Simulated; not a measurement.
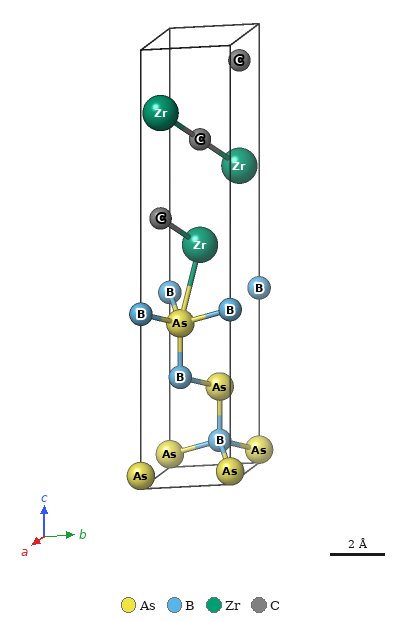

*The structure as given in the input (ball-and-stick view of the cell of the calculation, seen slightly off an axis). An atom can appear more than once, as a periodic image.*

# ZrBAsC: geometry relaxation (part 1 of 3)

- system: ZrBAsC (interface cell, 12 atoms in the cell)
- method: DFT r2SCAN, scalar-relativistic, plane waves, PAW, no spin polarisation

The structure derives from an entry of the Crystallography Open Database. It belongs to a series of runs on one base structure; here: film shifted by (0.5, 0.5) in the plane.

## Output
```
Engine: dft, x86_64-unknown-linux-gnu
Pseudopotentials: kind: paw
Pseudopotential: As, paw, valence charge 15, recommended cutoff 500 eV (meta_gga), As.paw
Pseudopotential: B, paw, valence charge 3, recommended cutoff 500 eV (meta_gga), B.paw
Pseudopotential: Zr, paw, valence charge 12, recommended cutoff 500 eV (meta_gga), Zr.paw
Pseudopotential: C, paw, valence charge 4, recommended cutoff 500 eV (meta_gga), C.paw
Functional definition: r2SCAN
  parameter k0 = 0.174
  parameter k1 = 0.065
  parameter a1 = 4.9479
  exchange = r2scan_x(k0 = k0, k1 = k1, a1 = a1)
  correlation = r2scan_c
Crystal: 12 atoms, lattice volume = 167.095 Å³
Basis set: ecut = 500 eV, 4249 PW (Γ), exchange–correlation on 100×100×500 points (64 copies of the dense FFT grid, shifted against one another)
Bands: 63, of which v1, the nominal top of the filled ones, is band 51 counted from 1 (50 counted from 0)
Symmetry: 2 space group operations
Space group: Cm (ITA 8), of the structure as read, at distance tolerance 5.5e-5 Å
k-points: 86 of 288 (time reversal used)
Non-local potential: As, projectors of the file, l = 0: 2, l = 1: 2, l = 2: 3, l = 3: 1
Non-local potential: B, projectors of the file, l = 0: 2, l = 1: 2, l = 2: 1
Non-local potential: Zr, projectors of the file, l = 0: 3, l = 1: 2, l = 2: 2, l = 3: 2
Non-local potential: C, projectors of the file, l = 0: 2, l = 1: 2, l = 2: 1
PAW form: soft (Blöchl's): semilocal exchange-correlation on the pseudo side does not see the compensation charge
PAW frozen core: As, regenerated for the run's functional (the file was generated under x = pbe(κ = 0.804, μ = 0.2195149727645171), c = pbe(β = 0.06672455060314922))
PAW frozen core: B, regenerated for the run's functional (the file was generated under x = pbe(κ = 0.804, μ = 0.2195149727645171), c = pbe(β = 0.06672455060314922))
PAW frozen core: Zr, regenerated for the run's functional (the file was generated under x = pbe(κ = 0.804, μ = 0.2195149727645171), c = pbe(β = 0.06672455060314922))
PAW frozen core: C, regenerated for the run's functional (the file was generated under x = pbe(κ = 0.804, μ = 0.2195149727645171), c = pbe(β = 0.06672455060314922))
PAW one-centre angular grid: As, 590 points (default); XC on 160 Gauss nodes
PAW one-centre angular grid: B, 302 points (default); XC on 160 Gauss nodes
PAW one-centre angular grid: Zr, 590 points (default); XC on 160 Gauss nodes
PAW one-centre angular grid: C, 302 points (default); XC on 239 of its mesh's 2573 points in the sphere
Initial density: superposition of atomic densities (neutral atoms: chi_scale 0, normalization atom), corrected by the library's trained network
Initial wavefunctions: pseudopotential atomic-orbital guess
Functional: x = r2scan, c = r2scan; τ floored in thin density (d = 2e-4 eV/Å³)
SCF iter   1: F=—  HF=-28405.733571 eV  |F-HF|=—  |Δ(HF+E_count)|=         —  Δρ=9.83e-3  dr2=6.37e-1  dr2_τ=5.66e-1  ethr=1.77e-3  ⟨swp⟩=6.3  Hψ=22271  notcnv=0  defer=27
preconditioner: auto → Kerker (q_TF=auto, 2.513 Å⁻¹)  [metal: Δε(μ)=0.013 eV  Ē_g=8.895 eV  σ=0.100 eV  W_gap=0.08  n_scr=54 (ndim 8)  ℏωp=19.9 eV  f_vac=0.000  D(μ)=3.36/eV (n_scr^D=10)]
SCF iter   2: F=—  HF=-28405.894284 eV  |F-HF|=—  |Δ(HF+E_count)|=   1.61e-1  Δρ=5.41e-3  dr2=2.25e-1  dr2_τ=3.79e-3  ethr=6.25e-4  ⟨swp⟩=3.0  Hψ=10561  notcnv=0  defer=505
SCF iter   3: F=—  HF=-28405.887458 eV  |F-HF|=—  |Δ(HF+E_count)|=   6.83e-3  Δρ=2.28e-3  dr2=1.20e-1  dr2_τ=6.18e-4  ethr=2.20e-4  ⟨swp⟩=1.1  Hψ=4921  notcnv=0  defer=505
SCF iter   4: F=—  HF=-28405.883646 eV  |F-HF|=—  |Δ(HF+E_count)|=   3.81e-3  Δρ=1.18e-3  dr2=4.00e-2  dr2_τ=6.42e-4  ethr=1.18e-4  ⟨swp⟩=1.0  Hψ=4914  notcnv=0  defer=505
SCF iter   5: F=—  HF=-28405.881292 eV  |F-HF|=—  |Δ(HF+E_count)|=   2.35e-3  Δρ=7.38e-4  dr2=1.18e-2  dr2_τ=1.20e-4  ethr=3.92e-5  ⟨swp⟩=1.7  Hψ=5244  notcnv=0  defer=505
SCF iter   6: F=—  HF=-28405.880453 eV  |F-HF|=—  |Δ(HF+E_count)|=   8.40e-4  Δρ=3.56e-4  dr2=9.20e-4  dr2_τ=1.64e-5  ethr=1.16e-5  ⟨swp⟩=2.0  Hψ=5606  notcnv=0  defer=505
SCF iter   7: F=—  HF=-28405.880399 eV  |F-HF|=—  |Δ(HF+E_count)|=   5.40e-5  Δρ=2.06e-4  dr2=5.48e-4  dr2_τ=9.17e-6  ethr=9.02e-7  ⟨swp⟩=2.0  Hψ=9040  notcnv=0  defer=503
SCF iter   8: F=—  HF=-28405.880375 eV  |F-HF|=—  |Δ(HF+E_count)|=   2.33e-5  Δρ=8.87e-5  dr2=3.41e-5  dr2_τ=1.33e-6  ethr=5.37e-7  ⟨swp⟩=1.4  Hψ=5037  notcnv=0  defer=499
SCF iter   9: F=—  HF=-28405.880336 eV  |F-HF|=—  |Δ(HF+E_count)|=   3.92e-5  Δρ=3.53e-5  dr2=8.37e-6  dr2_τ=1.96e-7  ethr=3.34e-8  ⟨swp⟩=2.0  Hψ=7214  notcnv=0  defer=499
SCF iter  10: F=—  HF=-28405.880335 eV  |F-HF|=—  |Δ(HF+E_count)|=   6.02e-7  Δρ=1.55e-5  dr2=1.66e-6  dr2_τ=5.14e-8  ethr=8.20e-9  ⟨swp⟩=2.0  Hψ=8416  notcnv=0  defer=499
SCF iter  11: F=—  HF=-28405.880335 eV  |F-HF|=—  |Δ(HF+E_count)|=   2.51e-7  Δρ=6.74e-6  dr2=2.46e-7  dr2_τ=6.60e-9  ethr=1.63e-9  ⟨swp⟩=2.0  Hψ=8620  notcnv=0  defer=499
SCF iter  12: F=—  HF=-28405.880335 eV  |F-HF|=—  |Δ(HF+E_count)|=   6.99e-8  Δρ=3.88e-6  dr2=1.63e-7  dr2_τ=2.95e-9  ethr=9.80e-11  ⟨swp⟩=15.8  Hψ=41509  notcnv=0
SCF iter  13: F=-28405.880335 eV  HF=-28405.880335 eV  |F-HF|=2.51e-8  |Δ(HF+E_count)|=   6.21e-9  Δρ=2.06e-6  dr2=3.27e-8  dr2_τ=2.59e-10  ethr=9.80e-11  ⟨swp⟩=7.0  Hψ=31541  notcnv=0
SCF 1 converged in 13 iterations: F = -28405.880335 eV  dr2 = 3.27e-8
  greatest PAW one-centre occupation: 0.999 electrons in one spin orbital (limit 2), on the As atom at site 0 (counted from 0), in its partial waves of l = 2
relax step   1: F+E_penalty+E_count = -28405.88033503 eV  Δ(F+E_penalty+E_count) = +0.000e0 eV  max|allowed force component| = 1.516e0 eV/Å  Δτ_max = 0.0000 Å  P = -5.175 GPa  Ω = 167.095 Å³  fix = [a, b, alpha, beta, gamma]  reactions: a -4.697, b -4.697 GPa; alpha +1.745, beta -1.745, gamma +3.347 GPa/rad  (13 SCF iters, dr2 threshold 1.00e-7 eV, accepted)
Crystal: 12 atoms, lattice volume = 161.999 Å³
Basis set: ecut = 500 eV, 4115 PW (Γ), exchange–correlation on 100×100×500 points (64 copies of the dense FFT grid, shifted against one another)
Initial density: handed on by an earlier stage of this run
Initial wavefunctions: those handed on with the density
iter 1 solved again at ethr=2.22e-3 eV; its pass at ethr=3.10e-3 eV (dr2=2.26e0 eV) is discarded
SCF iter   1: F=—  HF=-28406.046006 eV  |F-HF|=—  |Δ(HF+E_count)|=         —  Δρ=1.88e-2  dr2=2.26e0  dr2_τ=1.98e0  ethr=2.22e-3  ⟨swp⟩=1.7  Hψ=31493  notcnv=0
preconditioner: auto → Kerker (q_TF=auto, 2.526 Å⁻¹)  [metal: Δε(μ)=0.025 eV  Ē_g=8.924 eV  σ=0.100 eV  W_gap=0.14  n_scr=54 (ndim 8)  ℏωp=20.2 eV  f_vac=0.000  D(μ)=1.55/eV (n_scr^D=6)]
SCF iter   2: F=—  HF=-28406.454762 eV  |F-HF|=—  |Δ(HF+E_count)|=   4.09e-1  Δρ=9.87e-3  dr2=1.03e0  dr2_τ=8.78e-3  ethr=2.22e-3  ⟨swp⟩=2.1  Hψ=6885  notcnv=0
SCF iter   3: F=—  HF=-28406.395443 eV  |F-HF|=—  |Δ(HF+E_count)|=   5.93e-2  Δρ=3.10e-3  dr2=3.35e-1  dr2_τ=3.89e-3  ethr=1.01e-3  ⟨swp⟩=2.5  Hψ=6741  notcnv=0  defer=118
SCF iter   4: F=—  HF=-28406.377264 eV  |F-HF|=—  |Δ(HF+E_count)|=   1.82e-2  Δρ=2.15e-3  dr2=8.25e-2  dr2_τ=7.38e-4  ethr=3.29e-4  ⟨swp⟩=1.3  Hψ=5986  notcnv=0  defer=148
SCF iter   5: F=—  HF=-28406.372957 eV  |F-HF|=—  |Δ(HF+E_count)|=   4.31e-3  Δρ=1.35e-3  dr2=2.34e-2  dr2_τ=3.99e-4  ethr=8.09e-5  ⟨swp⟩=2.1  Hψ=6808  notcnv=0  defer=150
SCF iter   6: F=—  HF=-28406.371118 eV  |F-HF|=—  |Δ(HF+E_count)|=   1.84e-3  Δρ=5.80e-4  dr2=1.71e-3  dr2_τ=3.92e-5  ethr=2.30e-5  ⟨swp⟩=2.3  Hψ=8718  notcnv=0  defer=161
SCF iter   7: F=—  HF=-28406.371165 eV  |F-HF|=—  |Δ(HF+E_count)|=   4.70e-5  Δρ=3.01e-4  dr2=6.71e-4  dr2_τ=2.54e-5  ethr=1.68e-6  ⟨swp⟩=2.0  Hψ=9177  notcnv=0  defer=169
SCF iter   8: F=—  HF=-28406.371076 eV  |F-HF|=—  |Δ(HF+E_count)|=   8.89e-5  Δρ=1.17e-4  dr2=1.53e-4  dr2_τ=1.76e-6  ethr=6.58e-7  ⟨swp⟩=2.0  Hψ=7932  notcnv=0  defer=425
SCF iter   9: F=—  HF=-28406.371068 eV  |F-HF|=—  |Δ(HF+E_count)|=   7.89e-6  Δρ=5.56e-5  dr2=4.31e-5  dr2_τ=8.28e-7  ethr=1.50e-7  ⟨swp⟩=2.0  Hψ=6264  notcnv=0  defer=425
SCF iter  10: F=—  HF=-28406.371064 eV  |F-HF|=—  |Δ(HF+E_count)|=   4.23e-6  Δρ=3.10e-5  dr2=6.60e-6  dr2_τ=2.77e-7  ethr=4.23e-8  ⟨swp⟩=2.0  Hψ=6610  notcnv=0  defer=425
SCF iter  11: F=—  HF=-28406.371063 eV  |F-HF|=—  |Δ(HF+E_count)|=   4.64e-7  Δρ=1.32e-5  dr2=2.04e-6  dr2_τ=3.79e-8  ethr=6.47e-9  ⟨swp⟩=2.0  Hψ=6735  notcnv=0  defer=425
SCF iter  12: F=-28406.371063 eV  HF=-28406.371063 eV  |F-HF|=2.85e-7  |Δ(HF+E_count)|=   8.49e-9  Δρ=4.86e-6  dr2=3.03e-7  dr2_τ=3.98e-9  ethr=1.18e-9  ⟨swp⟩=16.4  Hψ=42757  notcnv=0
SCF 2 converged in 12 iterations: F = -28406.371063 eV  dr2 = 3.03e-7
[... from here on the iterations of each SCF are left out, up to the last one ...]
  Residual-converged pass: ⟨swp⟩=1.0  Hψ=5762  notcnv=0  max |occ|·‖R‖ = 7.1e-9 eV (tolerance 1.0e-8 eV)  dr2=3.03e-7  dr2_τ=3.98e-9  dr2_onsite=3.00e-8  max |Δocc| = 3.3e-11
relax step   2: F+E_penalty+E_count = -28406.37106316 eV  Δ(F+E_penalty+E_count) = -4.907e-1 eV  max|allowed force component| = 1.555e0 eV/Å  Δτ_max = 0.1938 Å  P = +1.112 GPa  Ω = 161.999 Å³  energy of the carried Pulay correction = +1.564e-3 eV  fix = [a, b, alpha, beta, gamma]  reactions: a -0.715, b -0.715 GPa; alpha +1.372, beta -1.372, gamma +0.997 GPa/rad  (12 SCF iters, dr2 threshold 1.20e-6 eV, accepted)
Crystal: 12 atoms, lattice volume = 163.862 Å³
Basis set: ecut = 500 eV, 4165 PW (Γ), exchange–correlation on 100×100×500 points (64 copies of the dense FFT grid, shifted against one another)
preconditioner: auto → Kerker (q_TF=auto, 2.521 Å⁻¹)  [metal: Δε(μ)=0.083 eV  Ē_g=9.006 eV  σ=0.100 eV  W_gap=0.44  n_scr=54 (ndim 8)  ℏωp=20.1 eV  f_vac=0.000  D(μ)=0.65/eV (n_scr^D=4)]
SCF 3 converged in 12 iterations: F = -28406.839624 eV  dr2 = 8.31e-7
  Residual-converged pass: ⟨swp⟩=1.0  Hψ=5763  notcnv=0  max |occ|·‖R‖ = 7.0e-9 eV (tolerance 1.0e-8 eV)  dr2=8.31e-7  dr2_τ=1.19e-8  dr2_onsite=4.44e-8  max |Δocc| = 2.4e-11
relax step   3: F+E_penalty+E_count = -28406.83962415 eV  Δ(F+E_penalty+E_count) = -4.686e-1 eV  max|allowed force component| = 1.171e0 eV/Å  Δτ_max = 0.1943 Å  P = -0.682 GPa  Ω = 163.862 Å³  energy of the carried Pulay correction = +9.869e-4 eV  fix = [a, b, alpha, beta, gamma]  reactions: a -0.954, b -0.954 GPa; alpha +0.411, beta -0.411, gamma +0.960 GPa/rad  (12 SCF iters, dr2 threshold 1.20e-6 eV, accepted)
Crystal: 12 atoms, lattice volume = 164.153 Å³
Basis set: ecut = 500 eV, 4189 PW (Γ), exchange–correlation on 100×100×500 points (64 copies of the dense FFT grid, shifted against one another)
preconditioner: auto → Resta (q_TF=auto, 2.520 Å⁻¹)  ε∞=6.0  [insulator: Δε(μ)=0.116 eV  Ē_g=8.973 eV  σ=0.100 eV  W_gap=0.59  n_scr=54 (ndim 8)  ℏωp=20.1 eV  f_vac=0.000  D(μ)=0.36/eV (n_scr^D=2)  ε∞_Penn≈6.0]
preconditioner: auto → Kerker (q_TF=auto, 2.520 Å⁻¹)  [metal: Δε(μ)=0.045 eV  Ē_g=8.915 eV  σ=0.100 eV  W_gap=0.25  n_scr=54 (ndim 8)  ℏωp=20.1 eV  f_vac=0.000  D(μ)=0.62/eV (n_scr^D=4)]
SCF 4 converged in 10 iterations: F = -28407.164662 eV  dr2 = 3.24e-7
relax step   4: F+E_penalty+E_count = -28407.16466202 eV  Δ(F+E_penalty+E_count) = -3.250e-1 eV  max|allowed force component| = 7.088e-1 eV/Å  Δτ_max = 0.1954 Å  P = -1.330 GPa  Ω = 164.153 Å³  energy of the carried Pulay correction = +8.973e-4 eV  fix = [a, b, alpha, beta, gamma]  reactions: a -0.900, b -0.900 GPa; alpha -0.085, beta +0.085, gamma +0.401 GPa/rad  (10 SCF iters, dr2 threshold 1.20e-6 eV, accepted)
Crystal: 12 atoms, lattice volume = 163.258 Å³
preconditioner: auto → Resta (q_TF=auto, 2.523 Å⁻¹)  ε∞=6.0  [insulator: Δε(μ)=0.366 eV  Ē_g=8.990 eV  σ=0.100 eV  W_gap=0.99  n_scr=54 (ndim 8)  ℏωp=20.1 eV  f_vac=0.000  D(μ)=0.02/eV (n_scr^D=0)  ε∞_Penn≈6.0]
SCF 5 converged in 8 iterations: F = -28407.339050 eV  dr2 = 7.79e-7
relax step   5: F+E_penalty+E_count = -28407.33905029 eV  Δ(F+E_penalty+E_count) = -1.744e-1 eV  max|allowed force component| = 3.542e-1 eV/Å  Δτ_max = 0.2000 Å  P = -0.471 GPa  Ω = 163.258 Å³  energy of the carried Pulay correction = +1.173e-3 eV  fix = [a, b, alpha, beta, gamma]  reactions: a -0.428, b -0.428 GPa; alpha -0.170, beta +0.170, gamma -0.063 GPa/rad  (8 SCF iters, dr2 threshold 1.20e-6 eV, accepted)
Crystal: 12 atoms, lattice volume = 163.103 Å³
preconditioner: auto → Resta (q_TF=auto, 2.523 Å⁻¹)  ε∞=6.0  [insulator: Δε(μ)=0.215 eV  Ē_g=8.971 eV  σ=0.100 eV  W_gap=0.87  n_scr=54 (ndim 8)  ℏωp=20.1 eV  f_vac=0.000  D(μ)=0.24/eV (n_scr^D=2)  ε∞_Penn≈6.0]
SCF 6 converged in 7 iterations: F = -28407.346846 eV  dr2 = 1.75e-7
relax step   6: F+E_penalty+E_count = -28407.34684606 eV  Δ(F+E_penalty+E_count) = -7.796e-3 eV  max|allowed force component| = 2.941e-1 eV/Å  Δτ_max = 0.0413 Å  P = -0.535 GPa  Ω = 163.103 Å³  energy of the carried Pulay correction = +1.222e-3 eV  fix = [a, b, alpha, beta, gamma]  reactions: a -0.878, b -0.878 GPa; alpha -0.018, beta +0.018, gamma +0.511 GPa/rad  (7 SCF iters, dr2 threshold 1.20e-6 eV, accepted)
Crystal: 12 atoms, lattice volume = 163.136 Å³
preconditioner: auto → Resta (q_TF=auto, 2.523 Å⁻¹)  ε∞=6.0  [insulator: Δε(μ)=0.331 eV  Ē_g=8.992 eV  σ=0.100 eV  W_gap=0.98  n_scr=54 (ndim 8)  ℏωp=20.1 eV  f_vac=0.000  D(μ)=0.04/eV (n_scr^D=0)  ε∞_Penn≈6.0]
SCF 7 converged in 6 iterations: F = -28407.350524 eV  dr2 = 9.17e-7
relax step   7: F+E_penalty+E_count = -28407.35052411 eV  Δ(F+E_penalty+E_count) = -3.678e-3 eV  max|allowed force component| = 6.612e-2 eV/Å  Δτ_max = 0.0170 Å  P = -0.394 GPa  Ω = 163.136 Å³  energy of the carried Pulay correction = +1.211e-3 eV  fix = [a, b, alpha, beta, gamma]  reactions: a -0.603, b -0.603 GPa; alpha -0.037, beta +0.037, gamma +0.277 GPa/rad  (6 SCF iters, dr2 threshold 1.20e-6 eV, accepted)
Crystal: 12 atoms, lattice volume = 163.139 Å³
preconditioner: auto → Resta (q_TF=auto, 2.523 Å⁻¹)  ε∞=6.0  [insulator: Δε(μ)=0.305 eV  Ē_g=8.980 eV  σ=0.100 eV  W_gap=0.97  n_scr=54 (ndim 8)  ℏωp=20.1 eV  f_vac=0.000  D(μ)=0.07/eV (n_scr^D=0)  ε∞_Penn≈6.0]
SCF 8 converged in 6 iterations: F = -28407.351107 eV  dr2 = 1.34e-7
```

Run time: the r2SCAN cell relaxation behind this (12 atoms in its input) took 7.7 min of wall time on 4 threads of AMD EPYC 7R43 (Zen 3), with a peak memory of 1.5 GiB. Command: `dft run input.yaml --threads 4 --pin off --max-ram 10240MiB --backend cpu --events-out ev --progress --plain --runs-dir out`. The host was shared, and the program was a development build.
